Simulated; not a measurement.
# Gd₂In: which moments are parallel?

Gd₂In, hexagonal, space group P6₃/mmc (No. 194). Collinear spins, PBEsol+U. Red arrows stand for moments up, blue ones for moments down; the arrows' direction in space is only a way to draw them. Other atoms are drawn small. Thin lines mark a cell that repeats in the calculation.

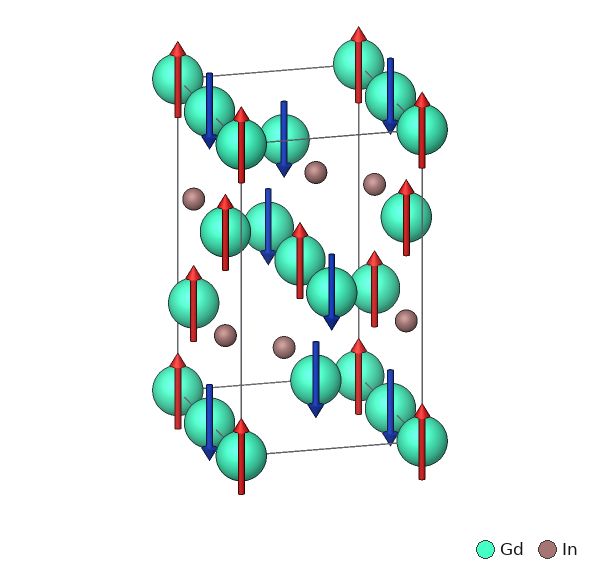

The Gd atoms carry 7.25 to 7.35 μB each, as the program attributes them to the atoms. Counted once each, as many moments point up as down, so the order is antiferromagnetic; the picture shows some atoms more than once. Whether this order is the lowest in energy takes runs of other orders to tell.

Measured cost: 3 min on 4 threads of Intel Xeon Platinum 8259CL at 2.50GHz (Skylake/Cascade Lake), shared host (SCF, PBEsol+U, spin-polarised, Gd2In, 12 atoms, k-mesh 8×4×6, cutoff 420 eV).
